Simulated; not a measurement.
# How electrons decay in CdCl₂

CdCl₂ (space group P1, No. 1), with a = 4.112 Å, b = 4.115 Å, c = 5.167 Å, α = 89.8°, β = 89.6° and γ = 89.9°. The states were computed for this cell by PBE. Shown are waves along the normal of the (010) plane, without any component across it: on the right those that travel, on the left how fast the others decay. Energies count from the highest filled level.

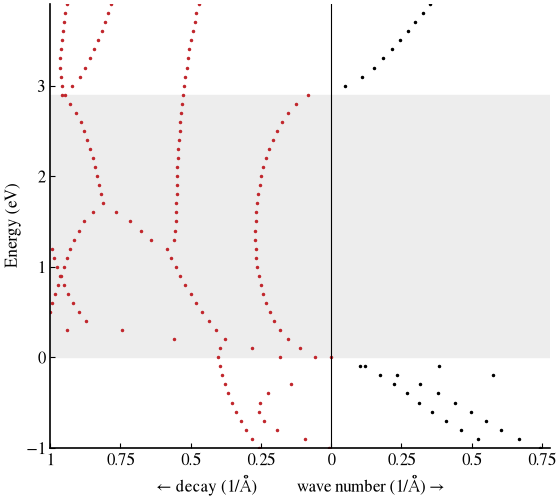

In the shaded range no wave travels along this direction; there every state dies off. The slowest one falls off by a factor e over 3.7 Å where it decays the fastest, 1.4 eV above the lower edge of that range. The chance to tunnel goes with the square of the amplitude: a layer 1.5 nm thick passes of the order of exp(−2 × 0.27 × 15) = 0.0003 of the waves at that energy. PBE makes the gap too small as a rule, and with it the decay. This is not the usual form of CdCl₂, which has the space group R3̄m.

The run (SCF and transmission, PBE, CdCl2, 3 atoms, k-mesh 5×6×6, cutoff 420 eV) took 26 s on 2 threads of Intel Xeon 6975P-C (Granite Rapids), shared host.
